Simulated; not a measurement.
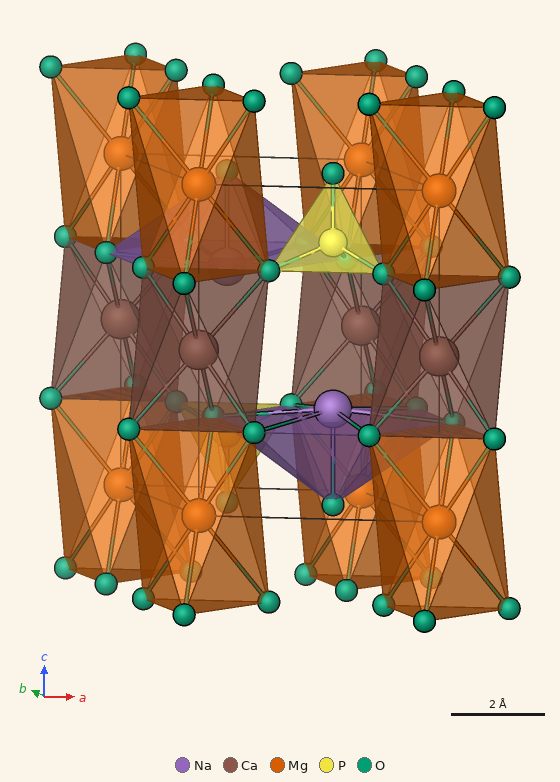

**Figure 1.** The structure as given in the input (polyhedral view of the cell of the calculation, seen slightly off an axis; polyhedra are completed across the faces of the cell).

**Run report: Na2CaMgP2O8, field-gradient calculation (part 1 of 2)**

Na2CaMgP2O8 (P-3m1, 14 atoms in the cell), computed with DFT, PBE, plane waves, PAW, no spin polarisation.

Some settings of this run were made unusual or wrong on purpose.

## Input
```yaml
crystal:
  lattice:
    - [5.309, 0.0, 0.0]
    - [-2.6545, 4.5977288687, 0.0]
    - [0.0, 0.0, 7.237]
  atoms:
    - { symbol: Na, position: [0.3333333333, 0.6666666667, 0.6961290708] }
    - { symbol: Na, position: [0.6666666667, 0.3333333333, 0.3038709292] }
    - { symbol: Ca, position: [0.0, 0.0, 0.5] }
    - { symbol: Mg, position: [0.0, 0.0, 0.0] }
    - { symbol: P, position: [0.3333333333, 0.6666666667, 0.1941631636] }
    - { symbol: P, position: [0.6666666667, 0.3333333333, 0.8058368364] }
    - { symbol: O, position: [0.3333333333, 0.6666666667, -0.0148036025] }
    - { symbol: O, position: [0.6666666667, 0.3333333333, 1.0148036025] }
    - { symbol: O, position: [0.173764309, 0.826235691, 0.2703211695] }
    - { symbol: O, position: [0.173764309, 0.347528618, 0.2703211695] }
    - { symbol: O, position: [0.652471382, 0.826235691, 0.2703211695] }
    - { symbol: O, position: [0.826235691, 0.173764309, 0.7296788305] }
    - { symbol: O, position: [0.347528618, 0.173764309, 0.7296788305] }
    - { symbol: O, position: [0.826235691, 0.652471382, 0.7296788305] }
kpoints:
  mp_grid: { grid: [5, 5, 3] }
scf:
  occupations: { method: fermi_dirac, width: 0.02 }
  mixing: { algorithm: broyden, beta: 1.0, ndim: 1, preconditioner: none }
  max_iter: 80
hamiltonian:
  xc: pbe
  pseudopotentials: { kind: paw }
output:
  forces: true
  stress: true
  populations: true
  efg:
    quadrupole_moments_barn: { Na: 0.104, Ca: -0.0408, Mg: 0.1994, O: -0.02558 }
    contact_densities: true
```

Machine: 1 thread of an x86-64 CPU, shared host.

Command:
```bash
dft run input.yaml --threads 1 --pin off --max-ram 2560MiB --backend cpu --events-out ev --progress --plain --runs-dir out
```

## What the program printed
```
Engine: dft, x86_64-unknown-linux-gnu
Pseudopotentials: kind: paw
Pseudopotential: Na, paw, valence charge 9, recommended cutoff 420 eV (normal), Na.paw
Pseudopotential: Ca, paw, valence charge 10, recommended cutoff 420 eV (normal), Ca.paw
Pseudopotential: Mg, paw, valence charge 10, recommended cutoff 420 eV (normal), Mg.paw
Pseudopotential: P, paw, valence charge 5, recommended cutoff 420 eV (normal), P.paw
Pseudopotential: O, paw, valence charge 6, recommended cutoff 420 eV (normal), O.paw
Functional definition: PBE
  parameter kappa = 0.804
  parameter beta = 0.06672455060314922
  exchange = pbe_x(kappa = kappa, mu = beta*pi^2/3)
  correlation = pbe_c(beta = beta)
Crystal: 14 atoms, lattice volume = 176.650 Å³
Basis set: ecut = 420 eV, 3439 PW (Γ), exchange–correlation on 72×72×100 points (8 copies of the dense FFT grid, shifted against one another)
Bands: 62, of which v1, the nominal top of the filled ones, is band 48 counted from 1 (47 counted from 0)
Symmetry: 12 space group operations
Space group: P-3m1 (ITA 164), of the structure as read, at distance tolerance 5.6e-5 Å
k-points: 12 of 75
Non-local potential: Na, projectors of the file, l = 0: 3, l = 1: 2, l = 2: 1
Non-local potential: Ca, projectors of the file, l = 0: 3, l = 1: 2, l = 2: 2
Non-local potential: Mg, projectors of the file, l = 0: 3, l = 1: 2, l = 2: 1
Non-local potential: P, projectors of the file, l = 0: 2, l = 1: 2, l = 2: 2
Non-local potential: O, projectors of the file, l = 0: 2, l = 1: 2, l = 2: 1
PAW form: soft (Blöchl's): semilocal exchange-correlation on the pseudo side does not see the compensation charge
PAW one-centre angular grid: Na, 110 points (default); XC on 64 Gauss nodes
PAW one-centre angular grid: Ca, 110 points (default); XC on 64 Gauss nodes
PAW one-centre angular grid: Mg, 110 points (default); XC on 64 Gauss nodes
PAW one-centre angular grid: P, 110 points (default); XC on 64 Gauss nodes
PAW one-centre angular grid: O, 110 points (default); XC on 64 Gauss nodes
Initial density: superposition of atomic densities (neutral atoms: chi_scale 0, normalization atom), corrected by the library's trained network
Initial wavefunctions: pseudopotential atomic-orbital guess
Functional: x = pbe(κ = 0.804, μ = 0.2195149727645171), c = pbe(β = 0.06672455060314922)
SCF iter   1: F=—  HF=-12777.398199 eV  |F-HF|=—  |Δ(HF+E_count)|=         —  Δρ=1.96e-3  dr2=1.21e-2  ethr=1.77e-3  ⟨swp⟩=10.9  Hψ=4497  notcnv=0  defer=4
SCF iter   2: F=—  HF=-12777.405919 eV  |F-HF|=—  |Δ(HF+E_count)|=   7.72e-3  Δρ=1.78e-3  dr2=2.27e-2  ethr=1.26e-5  ⟨swp⟩=3.5  Hψ=1602  notcnv=0  defer=107  κ⁻¹=1.0e0(r=1)
SCF iter   3: F=—  HF=-12777.398712 eV  |F-HF|=—  |Δ(HF+E_count)|=   7.21e-3  Δρ=8.37e-4  dr2=1.31e-3  ethr=1.26e-5  ⟨swp⟩=3.2  Hψ=1143  notcnv=0  defer=107  κ⁻¹=1.0e0(r=1)
SCF iter   4: F=—  HF=-12777.399182 eV  |F-HF|=—  |Δ(HF+E_count)|=   4.70e-4  Δρ=1.43e-3  dr2=3.14e-3  ethr=1.37e-6  ⟨swp⟩=3.0  Hψ=1252  notcnv=0  defer=107  κ⁻¹=1.0e0(r=1)
SCF iter   5: F=—  HF=-12777.398455 eV  |F-HF|=—  |Δ(HF+E_count)|=   7.27e-4  Δρ=3.16e-4  dr2=3.48e-4  ethr=1.37e-6  ⟨swp⟩=2.9  Hψ=1166  notcnv=0  defer=107  κ⁻¹=1.0e0(r=1)
SCF iter   6: F=—  HF=-12777.398663 eV  |F-HF|=—  |Δ(HF+E_count)|=   2.08e-4  Δρ=6.15e-4  dr2=1.08e-3  ethr=3.62e-7  ⟨swp⟩=3.0  Hψ=1313  notcnv=0  defer=107  κ⁻¹=1.0e0(r=1)
SCF iter   7: F=—  HF=-12777.398430 eV  |F-HF|=—  |Δ(HF+E_count)|=   2.32e-4  Δρ=4.86e-4  dr2=3.55e-4  ethr=3.62e-7  ⟨swp⟩=3.0  Hψ=1202  notcnv=0  defer=107  κ⁻¹=1.0e0(r=1)
SCF iter   8: F=—  HF=-12777.398532 eV  |F-HF|=—  |Δ(HF+E_count)|=   1.02e-4  Δρ=5.97e-4  dr2=6.01e-4  ethr=3.62e-7  ⟨swp⟩=2.6  Hψ=1216  notcnv=0  defer=106  κ⁻¹=1.0e0(r=1)
SCF iter   9: F=—  HF=-12777.398410 eV  |F-HF|=—  |Δ(HF+E_count)|=   1.22e-4  Δρ=3.15e-4  dr2=2.03e-4  ethr=3.62e-7  ⟨swp⟩=2.0  Hψ=1180  notcnv=0  defer=106  κ⁻¹=1.0e0(r=1)
SCF iter  10: F=—  HF=-12777.398599 eV  |F-HF|=—  |Δ(HF+E_count)|=   1.89e-4  Δρ=7.62e-4  dr2=9.69e-4  ethr=2.11e-7  ⟨swp⟩=3.2  Hψ=1251  notcnv=0  defer=106  κ⁻¹=1.0e0(r=1)
SCF iter  11: F=—  HF=-12777.398392 eV  |F-HF|=—  |Δ(HF+E_count)|=   2.07e-4  Δρ=2.93e-4  dr2=1.34e-4  ethr=2.11e-7  ⟨swp⟩=2.9  Hψ=1187  notcnv=0  defer=106  κ⁻¹=1.0e0(r=1)
SCF iter  12: F=—  HF=-12777.398445 eV  |F-HF|=—  |Δ(HF+E_count)|=   5.26e-5  Δρ=4.20e-4  dr2=3.02e-4  ethr=1.39e-7  ⟨swp⟩=2.0  Hψ=1196  notcnv=0  defer=106  κ⁻¹=1.0e0(r=1)
SCF iter  13: F=—  HF=-12777.398389 eV  |F-HF|=—  |Δ(HF+E_count)|=   5.56e-5  Δρ=3.14e-4  dr2=1.59e-4  ethr=1.39e-7  ⟨swp⟩=3.0  Hψ=1111  notcnv=0  defer=106  κ⁻¹=1.0e0(r=1)
SCF iter  14: F=—  HF=-12777.398455 eV  |F-HF|=—  |Δ(HF+E_count)|=   6.59e-5  Δρ=5.30e-4  dr2=4.15e-4  ethr=1.39e-7  ⟨swp⟩=3.0  Hψ=1181  notcnv=0  defer=106  κ⁻¹=1.0e0(r=1)
SCF iter  15: F=—  HF=-12777.398371 eV  |F-HF|=—  |Δ(HF+E_count)|=   8.44e-5  Δρ=2.47e-4  dr2=9.39e-5  ethr=1.39e-7  ⟨swp⟩=3.0  Hψ=1099  notcnv=0  defer=106  κ⁻¹=1.0e0(r=1)
SCF iter  16: F=—  HF=-12777.398459 eV  |F-HF|=—  |Δ(HF+E_count)|=   8.82e-5  Δρ=4.98e-4  dr2=4.15e-4  ethr=9.78e-8  ⟨swp⟩=3.0  Hψ=1205  notcnv=0  defer=106  κ⁻¹=1.0e0(r=1)
SCF iter  17: F=—  HF=-12777.398376 eV  |F-HF|=—  |Δ(HF+E_count)|=   8.32e-5  Δρ=2.59e-4  dr2=9.62e-5  ethr=9.78e-8  ⟨swp⟩=3.1  Hψ=1169  notcnv=0  defer=106  κ⁻¹=1.0e0(r=1)
SCF iter  18: F=—  HF=-12777.398408 eV  |F-HF|=—  |Δ(HF+E_count)|=   3.27e-5  Δρ=3.79e-4  dr2=1.97e-4  ethr=9.78e-8  ⟨swp⟩=2.9  Hψ=1101  notcnv=0  defer=106  κ⁻¹=1.0e0(r=1)
SCF iter  19: F=—  HF=-12777.398376 eV  |F-HF|=—  |Δ(HF+E_count)|=   3.23e-5  Δρ=2.49e-4  dr2=1.02e-4  ethr=9.78e-8  ⟨swp⟩=2.3  Hψ=1072  notcnv=0  defer=106  κ⁻¹=1.0e0(r=1)
SCF iter  20: F=—  HF=-12777.398443 eV  |F-HF|=—  |Δ(HF+E_count)|=   6.73e-5  Δρ=4.82e-4  dr2=3.68e-4  ethr=9.78e-8  ⟨swp⟩=3.2  Hψ=1193  notcnv=0  defer=106  κ⁻¹=1.0e0(r=1)
SCF iter  21: F=—  HF=-12777.398369 eV  |F-HF|=—  |Δ(HF+E_count)|=   7.44e-5  Δρ=2.20e-4  dr2=6.60e-5  ethr=9.78e-8  ⟨swp⟩=3.0  Hψ=1094  notcnv=0  defer=106  κ⁻¹=1.0e0(r=1)
SCF iter  22: F=—  HF=-12777.398416 eV  |F-HF|=—  |Δ(HF+E_count)|=   4.68e-5  Δρ=3.93e-4  dr2=2.41e-4  ethr=6.87e-8  ⟨swp⟩=3.0  Hψ=1165  notcnv=0  defer=106  κ⁻¹=1.0e0(r=1)
SCF iter  23: F=—  HF=-12777.398371 eV  |F-HF|=—  |Δ(HF+E_count)|=   4.44e-5  Δρ=2.33e-4  dr2=8.44e-5  ethr=6.87e-8  ⟨swp⟩=3.0  Hψ=1170  notcnv=0  defer=106  κ⁻¹=1.0e0(r=1)
SCF iter  24: F=—  HF=-12777.398399 eV  |F-HF|=—  |Δ(HF+E_count)|=   2.77e-5  Δρ=3.53e-4  dr2=1.72e-4  ethr=6.87e-8  ⟨swp⟩=3.0  Hψ=1095  notcnv=0  defer=106  κ⁻¹=1.0e0(r=1)
SCF iter  25: F=—  HF=-12777.398370 eV  |F-HF|=—  |Δ(HF+E_count)|=   2.94e-5  Δρ=2.17e-4  dr2=7.56e-5  ethr=6.87e-8  ⟨swp⟩=2.0  Hψ=1058  notcnv=0  defer=106  κ⁻¹=1.0e0(r=1)
SCF iter  26: F=—  HF=-12777.398433 eV  |F-HF|=—  |Δ(HF+E_count)|=   6.29e-5  Δρ=4.43e-4  dr2=3.30e-4  ethr=6.87e-8  ⟨swp⟩=3.2  Hψ=1237  notcnv=0  defer=106  κ⁻¹=1.0e0(r=1)
SCF iter  27: F=—  HF=-12777.398365 eV  |F-HF|=—  |Δ(HF+E_count)|=   6.71e-5  Δρ=2.00e-4  dr2=5.41e-5  ethr=6.87e-8  ⟨swp⟩=2.6  Hψ=1238  notcnv=0  defer=106  κ⁻¹=1.0e0(r=1)
SCF iter  28: F=—  HF=-12777.398396 eV  |F-HF|=—  |Δ(HF+E_count)|=   3.03e-5  Δρ=3.33e-4  dr2=1.61e-4  ethr=5.64e-8  ⟨swp⟩=2.2  Hψ=1162  notcnv=0  defer=106  κ⁻¹=1.0e0(r=1)
SCF iter  29: F=—  HF=-12777.398368 eV  |F-HF|=—  |Δ(HF+E_count)|=   2.73e-5  Δρ=2.12e-4  dr2=7.46e-5  ethr=5.64e-8  ⟨swp⟩=2.8  Hψ=1185  notcnv=0  defer=106  κ⁻¹=1.0e0(r=1)
SCF iter  30: F=—  HF=-12777.398395 eV  |F-HF|=—  |Δ(HF+E_count)|=   2.71e-5  Δρ=3.37e-4  dr2=1.65e-4  ethr=5.64e-8  ⟨swp⟩=2.9  Hψ=1167  notcnv=0  defer=106  κ⁻¹=1.0e0(r=1)
SCF iter  31: F=—  HF=-12777.398365 eV  |F-HF|=—  |Δ(HF+E_count)|=   3.04e-5  Δρ=1.93e-4  dr2=5.69e-5  ethr=5.64e-8  ⟨swp⟩=2.0  Hψ=1062  notcnv=0  defer=106  κ⁻¹=1.0e0(r=1)
SCF iter  32: F=—  HF=-12777.398418 eV  |F-HF|=—  |Δ(HF+E_count)|=   5.32e-5  Δρ=4.00e-4  dr2=2.72e-4  ethr=5.64e-8  ⟨swp⟩=10.7  Hψ=3923  notcnv=0
Mixer restart at iter 32: flushing history
iteration 32: the SCF's residuals had fallen too slowly under its mixing. It goes on by minimising its free energy, and can end on another state than longer mixing would; under `scf.algorithm: density_mixing` no SCF does so, but by `scf.convergence.dm_fallback`
SCF iter  33: F=—  HF=-12777.398413 eV  |F-HF|=—  |Δ(HF+E_count)|=   5.06e-6  Δρ=4.28e-4  dr2=2.47e-4  ethr=5.64e-8  ⟨swp⟩=8.6  Hψ=4655  notcnv=0
SCF iter  34: F=—  HF=-12777.398351 eV  |F-HF|=—  |Δ(HF+E_count)|=   6.26e-5  Δρ=2.75e-5  dr2=3.53e-6  ethr=5.64e-8  ⟨swp⟩=5.0  Hψ=2472  notcnv=0
SCF iter  35: F=-12777.398349 eV  HF=-12777.398349 eV  |F-HF|=2.51e-9  |Δ(HF+E_count)|=   1.21e-6  Δρ=1.76e-6  dr2=3.25e-9  ethr=1.04e-10  ⟨swp⟩=6.4  Hψ=3056  notcnv=0
SCF iter  36: F=-12777.398349 eV  HF=-12777.398349 eV  |F-HF|=2.51e-9  |Δ(HF+E_count)|=  7.28e-12  Δρ=1.76e-6  dr2=3.25e-9  ethr=3.39e-12  ⟨swp⟩=2.0  Hψ=2870  notcnv=0
SCF 1 converged in 36 iterations: F = -12777.398349 eV  dr2 = 3.25e-9
  greatest PAW one-centre occupation: 1.000 electrons in one spin orbital (limit 2), on the Mg atom at site 3 (counted from 0), in its partial waves of l = 0
```

Run time: the run behind this (14 atoms in its input) needed 39 s (wall time) on one thread (processor not recorded). The program was a development build.
